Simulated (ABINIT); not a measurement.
# Completion of the band sum in GW: BN (P6_3/mmc)

Wanted: gap and time of BN (P6_3/mmc) with truncated and completed band sums.

Calculated with ABINIT 10.8.3; PBE and many-body steps on it, plane waves.

### 1. The structure

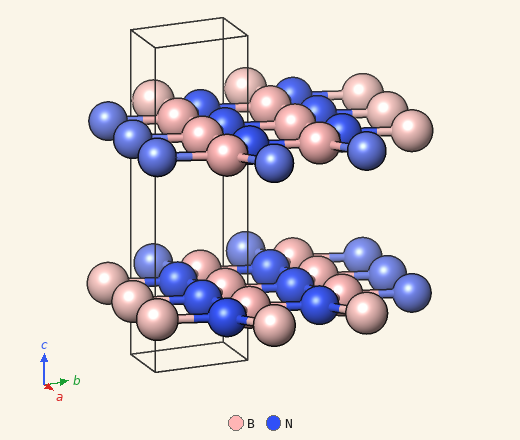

The cell as given, slightly off an axis (boron pink, nitrogen blue). 3×2×1 cells are drawn. Some periodic images of atoms are drawn too.

The cell and positions come from the Crystallography Open Database and are kept as given unless a step says otherwise.

### 2. Empty states on the mesh, 6×6×4 mesh, 123 bands

This step: ABINIT 10.8.3; DFT, PBE, plane waves, norm-conserving pseudopotentials.

The sums over transitions need many empty states on a uniform mesh; this step solves for them.

File run.abi:

```
acell 3*1.0 Angstrom
rprim 
  2.503989999987 0.000000000003 0.000000000000
  -1.251994999996 2.168518950810 0.000000000000
  0.000000000000 0.000000000000 6.661200000000
ntypat 2
znucl 5 7
natom 4
typat 1 1 2 2
xred 
  0.333333333333 0.666666666667 0.250000000000
  0.666666666667 0.333333333333 0.750000000000
  0.333333333333 0.666666666667 0.750000000000
  0.666666666667 0.333333333333 0.250000000000
pp_dirpath "pseudos"
pseudos "B.upf, N.upf"
ecut 36
ngkpt 6 6 4
nshiftk 1
shiftk 0 0 0
kptopt 1
chksymbreak 0
irdden 1
istwfk *1
nband 123
prtvol 0
optdriver 6
gwr_task "HDIAGO"
paral_kgb 0
occopt 1
indata_prefix "in"
outdata_prefix "out"
tmpdata_prefix "tmp"
```

Command:

```
OMP_NUM_THREADS=1 mpirun -n 4 abinit run.abi > log
```

What it wrote:

```text
.Version 10.8.3 of ABINIT. v10.8.2 released Aug 2026.

 Symmetries : space group P6_3/m m c (#194); Bravais hP (primitive hexag.)
[... echo of the input left out ...]
== DATASET  1 ==================================================================
-   mpi_nproc: 4, omp_nthreads: 1 (-1 if OMP is not activated)

--- !DatasetInfo
iteration_state: {dtset: 1, }
dimensions: {natom: 4, nkpt: 21, mband: 123, nsppol: 1, nspinor: 1, nspden: 1, mpw: 2542, }
cutoff_energies: {ecut:  36.0, pawecutdg:  -1.0, }
[...]
Indirect band gap semiconductor
 Fundamental gap:     4.314 (eV)
   VBM:     2.782 (eV) at k: [ 3.3333E-01,  3.3333E-01,  5.0000E-01]
   CBM:     7.096 (eV) at k: [ 5.0000E-01,  0.0000E+00,  0.0000E+00]
 Direct gap:         4.670 (eV) at k: [ 3.3333E-01,  3.3333E-01,  5.0000E-01]

== END DATASET(S) ==============================================================
================================================================================

 -outvars: echo values of variables after computation  --------
           etotal      0.0000000000E+00
            nband         123
             nkpt          21
          spgroup         194
 [... the other variables as echoed above ...]

 Calculation completed.
```

Wall time 76 s (4 MPI ranks of Arm Neoverse V1, shared host); peak memory 1.6 GiB.

Numbers from this step:

| Property | Result |
| --- | --- |
| gap | 4.314 eV |
| k of the valence top | 0.3333, 0.3333, 0.5 |
| k of the conduction bottom | 0.5, 0, 0 |
| least direct gap | 4.670 eV |
| k points computed | 21 |
| lowest point of the top converged band, above the valence top | 107.8822 eV |

On this mesh the gap is 4.314 eV.

The density comes from a self-consistent run that is not shown.

### 3. Screening, 6×6×4 mesh, 115 bands, screening to 190.5 eV

The RPA dielectric matrix is built and inverted for each q.

This step: RPA screening on PBE, plane waves, norm-conserving pseudopotentials.

Edit run.abi of step 2 so:

```diff
@@ -22,10 +22,11 @@
 chksymbreak 0
-irdden 1
 istwfk *1
-nband 123
-prtvol 0
-optdriver 6
-gwr_task "HDIAGO"
-paral_kgb 0
 occopt 1
+irdwfk 1
+optdriver 3
+nband 115
+ecuteps 7
+inclvkb 2
+awtr 1
+symchi 1
 indata_prefix "in"
```

What it wrote:

```text
.Version 10.8.3 of ABINIT. v10.8.2 released Aug 2026.

 Symmetries : space group P6_3/m m c (#194); Bravais hP (primitive hexag.)
[... echo of the input left out ...]
== DATASET  1 ==================================================================
-   mpi_nproc: 4, omp_nthreads: 1 (-1 if OMP is not activated)

--- !DatasetInfo
iteration_state: {dtset: 1, }
dimensions: {natom: 4, nkpt: 21, mband: 115, nsppol: 1, nspinor: 1, nspden: 1, mpw: 2542, }
cutoff_energies: {ecut:  36.0, pawecutdg:  -1.0, }
electrons: {nelect:   1.60000000E+01, charge:   0.00000000E+00, occopt:   1.00000000E+00, tsmear:   1.00000000E-02, }

 SCREENING: Calculation of the susceptibility and dielectric matrices

 Based on a program developped by R.W. Godby, V. Olevano, G. Onida, and L. Reining.
 Incorporated in ABINIT by V. Olevano, G.-M. Rignanese, and M. Torrent.
.Using double precision arithmetic ; gwpc =  8

[... cell and pseudopotentials left out ...]
--------------------------------------------------------------------------------

 ==== K-mesh for the wavefunctions ====
 Number of points in the irreducible wedge :    21
[... list of points left out ...]
 Together with 24 symmetry operations and time-reversal symmetry
 yields   144 points in the full Brillouin Zone.

 ==== Q-mesh for the screening function ====
 Number of points in the irreducible wedge :    21
[... list of points left out ...]
 Together with 24 symmetry operations and time-reversal symmetry
 yields   144 points in the full Brillouin Zone.

 setmesh: FFT mesh size selected  =    15x   15x   50
          total number of points  =        11250

 vcoul_init : cutoff-mode = AUXILIARY_FUNCTION
 q-points for optical limit:   1
     1)      0.000010    0.000020    0.000030

- screening: taking advantage of time-reversal symmetry
- Maximum band index for partially occupied states nbvw = 8
- Remaining bands to be divided among processors   nbcw = 107
- Number of bands treated by each node ~26

 Number of electrons calculated from density =   16.0000; Expected =   16.0000
 average of density, n =  0.065550
 r_s =    1.5386
 omega_plasma =   24.6969 [eV]

 calculating chi0 at frequencies [eV] :
  1    0.000000E+00    0.000000E+00
  2    0.000000E+00    2.469694E+01

--------------------------------------------------------------------------------
  q-point number  1        q = ( 0.000000, 0.000000, 0.000000) [r.l.u.]
--------------------------------------------------------------------------------
[... chi0 elements left out ...]
 For q-point:  0.000010 0.000020 0.000030
  dielectric constant =   4.2250
  dielectric constant without local fields =   4.5496

  Average fulfillment of the sum rule on Im[epsilon] for q-point    1 :     86.86  [%]
[... wings left out ...]
  q-point number  2        q = ( 0.166667, 0.000000, 0.000000) [r.l.u.]
--------------------------------------------------------------------------------
[... chi0 elements left out ...]
  Average fulfillment of the sum rule on Im[epsilon] for q-point    2 :     91.97  [%]

 [... 19 further q-points ...]
```

Run time: 93 s. Hardware: 4 MPI ranks; peak memory 0.93 GiB; 6.2 min of CPU time.

This step gave:

```yaml
eps_infinity_with_local_fields_on_this_mesh_along_the_program_s_q_direction: 4.225
the_same_without_local_fields: 4.550
plasma_frequency: 24.70 eV
plane_waves_in_the_screening_matrix: 213
```

Local fields lower ε∞ by 7 %. On a Γ-centred mesh this coarse the value itself is usually too large, while a short band sum pulls it down.

### 4. 115 bands

The self-energy is evaluated for the states that the input lists, and the levels follow from it, in one-shot runs by the linearised quasiparticle equation.

This step: G0W0 on PBE, plane waves, norm-conserving pseudopotentials.

Edit run.abi of step 3 so:

```diff
@@ -25,8 +25,19 @@
 irdwfk 1
-optdriver 3
+optdriver 4
 nband 115
+gwcalctyp 0
+ecutsigx 36
+symsigma 1
+nkptgw 3
+kptgw 
+  0.3333333333 0.3333333333 0.5000000000
+  0.5000000000 0.0000000000 0.0000000000
+  0.0000000000 0.0000000000 0.0000000000
+bdgw 
+  7 10
+  7 10
+  7 10
 ecuteps 7
-inclvkb 2
-awtr 1
-symchi 1
+irdscr 1
+ppmodel 1
 indata_prefix "in"
```

What it wrote:

```text
.Version 10.8.3 of ABINIT. v10.8.2 released Aug 2026.

 Symmetries : space group P6_3/m m c (#194); Bravais hP (primitive hexag.)
[... echo of the input left out ...]
== DATASET  1 ==================================================================
-   mpi_nproc: 4, omp_nthreads: 1 (-1 if OMP is not activated)

--- !DatasetInfo
iteration_state: {dtset: 1, }
dimensions: {natom: 4, nkpt: 21, mband: 115, nsppol: 1, nspinor: 1, nspden: 1, mpw: 2542, }
cutoff_energies: {ecut:  36.0, pawecutdg:  -1.0, }
electrons: {nelect:   1.60000000E+01, charge:   0.00000000E+00, occopt:   1.00000000E+00, tsmear:   1.00000000E-02, }

 SIGMA: Calculation of the GW corrections

 Based on a program developped by R.W. Godby, V. Olevano, G. Onida, and L. Reining.
 Incorporated in ABINIT by V. Olevano, G.-M. Rignanese, and M. Torrent.
.Using double precision arithmetic ; gwpc =  8

[... cell and pseudopotentials left out ...]
--------------------------------------------------------------------------------

 ==== K-mesh for the wavefunctions ====
 Number of points in the irreducible wedge :    21
[... list of points left out ...]
 Together with 24 symmetry operations and time-reversal symmetry
 yields   144 points in the full Brillouin Zone.

 ==== Q-mesh for screening function ====
 Number of points in the irreducible wedge :    21
[... list of points left out ...]
 Together with 24 symmetry operations and time-reversal symmetry
 yields   144 points in the full Brillouin Zone.

 vcoul_init : cutoff-mode = AUXILIARY_FUNCTION
 q-points for optical limit:   1
     1)      0.000010    0.000020    0.000030
 setmesh: FFT mesh size selected  =    24x   24x   72
          total number of points  =        41472

 Number of electrons calculated from density =   16.0000; Expected =   16.0000
 average of density, n =  0.065550
 r_s =    1.5386
 omega_plasma =   24.6969 [eV]

 === KS Band Gaps ===
  >>>> For spin  1
   Minimum direct gap =   4.6696 [eV], located at k-point      :   0.3333  0.3333  0.5000
   Fundamental gap    =   4.3142 [eV], Top of valence bands at :   0.3333  0.3333  0.5000
                                       Bottom of conduction at :   0.5000  0.0000  0.0000
 SIGMA fundamental parameters:
 PLASMON POLE MODEL  1
 number of plane-waves for SigmaX                 2481
 number of plane-waves for SigmaC and W            213
 number of plane-waves for wavefunctions          2481
 number of bands                                   115
 number of independent spin polarizations            1
 number of spinorial components                      1
 number of k-points in IBZ                          21
 number of q-points in IBZ                          21
 number of symmetry operations                      24
 number of k-points in BZ                          144
 number of q-points in BZ                          144
 number of frequencies for dSigma/dE                 9
 frequency step for dSigma/dE [eV]                0.25
 number of omega for Sigma on real axis              0
 max omega for Sigma on real axis  [eV]           0.00
 zcut for avoiding poles [eV]                     0.10

 EPSILON^-1 parameters (SCR file):
 dimension of the eps^-1 matrix on file            213
 dimension of the eps^-1 matrix used               213
 number of plane-waves for wavefunctions          2481
 number of bands                                   115
 number of q-points in IBZ                          21
 number of frequencies                               2
 number of real frequencies                          1
 number of imag frequencies                          1

 matrix elements of self-energy operator (all in [eV])

 Perturbative Calculation

--- !SelfEnergy_ee
iteration_state: {dtset: 1, }
kpoint     : [   0.333,    0.333,    0.500, ]
spin       : 1
KS_gap     :    4.670
QP_gap     :    6.242
Delta_QP_KS:    1.573
data: !SigmaeeData |
     Band     E0 <VxcDFT>   SigX SigC(E0)      Z dSigC/dE  Sig(E)    E-E0       E
        7   2.782 -16.630 -19.896   2.406   0.805  -0.242 -17.322  -0.691   2.090
        8   2.782 -16.630 -19.896   2.406   0.805  -0.242 -17.322  -0.691   2.090
        9   7.451 -10.920  -5.627  -4.234   0.832  -0.201 -10.039   0.881   8.333
       10   7.451 -10.920  -5.627  -4.234   0.832  -0.201 -10.039   0.881   8.333

--- !SelfEnergy_ee
iteration_state: {dtset: 1, }
kpoint     : [   0.500,    0.000,    0.000, ]
spin       : 1
KS_gap     :    4.750
QP_gap     :    6.271
Delta_QP_KS:    1.521
data: !SigmaeeData |
     Band     E0 <VxcDFT>   SigX SigC(E0)      Z dSigC/dE  Sig(E)    E-E0       E
        7   1.355 -14.859 -18.586   2.532   0.805  -0.242 -15.821  -0.963   0.392
        8   2.345 -16.389 -19.872   2.537   0.803  -0.245 -17.149  -0.759   1.586
[...]
--- !SelfEnergy_ee
iteration_state: {dtset: 1, }
kpoint     : [   0.000,    0.000,    0.000, ]
spin       : 1
KS_gap     :    6.581
QP_gap     :    7.832
Delta_QP_KS:    1.251
data: !SigmaeeData |
     Band     E0 <VxcDFT>   SigX SigC(E0)      Z dSigC/dE  Sig(E)    E-E0       E
[...]
8   1.476 -18.428 -22.714   3.144   0.812  -0.232 -19.355  -0.926   0.549
        9   8.056  -8.607  -4.485  -3.743   0.854  -0.171  -8.283   0.325   8.381
       10  13.045 -13.671  -7.109  -4.862   0.803  -0.245 -12.306   1.365  14.410

== END DATASET(S) ==============================================================
================================================================================

 -outvars: echo values of variables after computation  --------
           etotal      0.0000000000E+00
            nband         115
             nkpt          21
          spgroup         194
 [... the other variables as echoed above ...]

 Calculation completed.
```

Wall time 26 s (4 MPI ranks); peak memory 1 GiB; 1.7 min of CPU time.

This step gave:

- G0W0 gap on the points computed: 5.767 eV
- starting gap on the mesh: 4.314 eV
- k of the valence top: 0.3333, 0.3333, 0.5
- k of the conduction bottom: 0.5, 0, 0
- Z at the valence top: 0.805
- Z at the conduction bottom: 0.84
- least direct G0W0 gap on the computed points: 6.243 eV

The gap on the mesh goes from 4.31 eV to 5.77 eV, a correction of +1.45 eV.

### 5. Screening, 6×6×4 mesh, 17 bands, screening to 190.5 eV

This step: RPA screening on PBE, plane waves, norm-conserving pseudopotentials.

Edit run.abi of step 4 so:

```diff
@@ -25,19 +25,8 @@
 irdwfk 1
-optdriver 4
-nband 115
-gwcalctyp 0
-ecutsigx 36
-symsigma 1
-nkptgw 3
-kptgw 
-  0.3333333333 0.3333333333 0.5000000000
-  0.5000000000 0.0000000000 0.0000000000
-  0.0000000000 0.0000000000 0.0000000000
-bdgw 
-  7 10
-  7 10
-  7 10
+optdriver 3
+nband 17
 ecuteps 7
-irdscr 1
-ppmodel 1
+inclvkb 2
+awtr 1
+symchi 1
 indata_prefix "in"
```

What it wrote:

```text
.Version 10.8.3 of ABINIT. v10.8.2 released Aug 2026.

 Symmetries : space group P6_3/m m c (#194); Bravais hP (primitive hexag.)
[... echo of the input left out ...]
== DATASET  1 ==================================================================
-   mpi_nproc: 4, omp_nthreads: 1 (-1 if OMP is not activated)

--- !DatasetInfo
iteration_state: {dtset: 1, }
dimensions: {natom: 4, nkpt: 21, mband: 17, nsppol: 1, nspinor: 1, nspden: 1, mpw: 2542, }
cutoff_energies: {ecut:  36.0, pawecutdg:  -1.0, }
electrons: {nelect:   1.60000000E+01, charge:   0.00000000E+00, occopt:   1.00000000E+00, tsmear:   1.00000000E-02, }

 SCREENING: Calculation of the susceptibility and dielectric matrices

 Based on a program developped by R.W. Godby, V. Olevano, G. Onida, and L. Reining.
 Incorporated in ABINIT by V. Olevano, G.-M. Rignanese, and M. Torrent.
.Using double precision arithmetic ; gwpc =  8

[... cell and pseudopotentials left out ...]
--------------------------------------------------------------------------------

 ==== K-mesh for the wavefunctions ====
 Number of points in the irreducible wedge :    21
[... list of points left out ...]
 Together with 24 symmetry operations and time-reversal symmetry
 yields   144 points in the full Brillouin Zone.

 ==== Q-mesh for the screening function ====
 Number of points in the irreducible wedge :    21
[... list of points left out ...]
 Together with 24 symmetry operations and time-reversal symmetry
 yields   144 points in the full Brillouin Zone.

 setmesh: FFT mesh size selected  =    15x   15x   50
          total number of points  =        11250

 vcoul_init : cutoff-mode = AUXILIARY_FUNCTION
 q-points for optical limit:   1
     1)      0.000010    0.000020    0.000030

- screening: taking advantage of time-reversal symmetry
- Maximum band index for partially occupied states nbvw = 8
- Remaining bands to be divided among processors   nbcw = 9
- Number of bands treated by each node ~2

 Number of electrons calculated from density =   16.0000; Expected =   16.0000
 average of density, n =  0.065550
 r_s =    1.5386
 omega_plasma =   24.6969 [eV]

 calculating chi0 at frequencies [eV] :
  1    0.000000E+00    0.000000E+00
  2    0.000000E+00    2.469694E+01

--------------------------------------------------------------------------------
  q-point number  1        q = ( 0.000000, 0.000000, 0.000000) [r.l.u.]
--------------------------------------------------------------------------------
[... chi0 elements left out ...]
 For q-point:  0.000010 0.000020 0.000030
  dielectric constant =   4.1451
  dielectric constant without local fields =   4.4002

  Average fulfillment of the sum rule on Im[epsilon] for q-point    1 :     24.84  [%]
[... wings left out ...]
  q-point number  2        q = ( 0.166667, 0.000000, 0.000000) [r.l.u.]
--------------------------------------------------------------------------------
[... chi0 elements left out ...]
  Average fulfillment of the sum rule on Im[epsilon] for q-point    2 :     51.77  [%]

 [... 19 further q-points ...]
```

Elapsed: 13 s, on 4 MPI ranks; peak memory 0.48 GiB.

Numbers from this step:

```yaml
eps_infinity_with_local_fields_on_this_mesh_along_the_program_s_q_direction: 4.145
the_same_without_local_fields: 4.400
plasma_frequency: 24.70 eV
plane_waves_in_the_screening_matrix: 213
```

(Part 1 of 2 ends here.)

[Paths, hosts, dates, memory and timing lines, banners, echoed tables and standing remarks are left out of the program output.]

[Logs are printed without paths, hosts, clocks, repeated set-up lines and the standing remarks that a program may print on its own settings, such as how far it seeks lower states.]

[Runs of the session that timed out or met a known fault of the program may be left out.]

[Hosts, paths, dates, database ids (printed as entryN), source tags and the programs' standing remarks are cut or masked in the printed files.]

[G0W0 gaps are taken among the corrected bands and points alone; a level outside them can change the order at an edge.]

[Where the unnamed code stands beside ABINIT at settings called matched, ABINIT's density can come from a denser mesh and the files from another edition; pairs whose starting gaps differed by over 0.03 eV were left out, so agreement reads better than it is.]
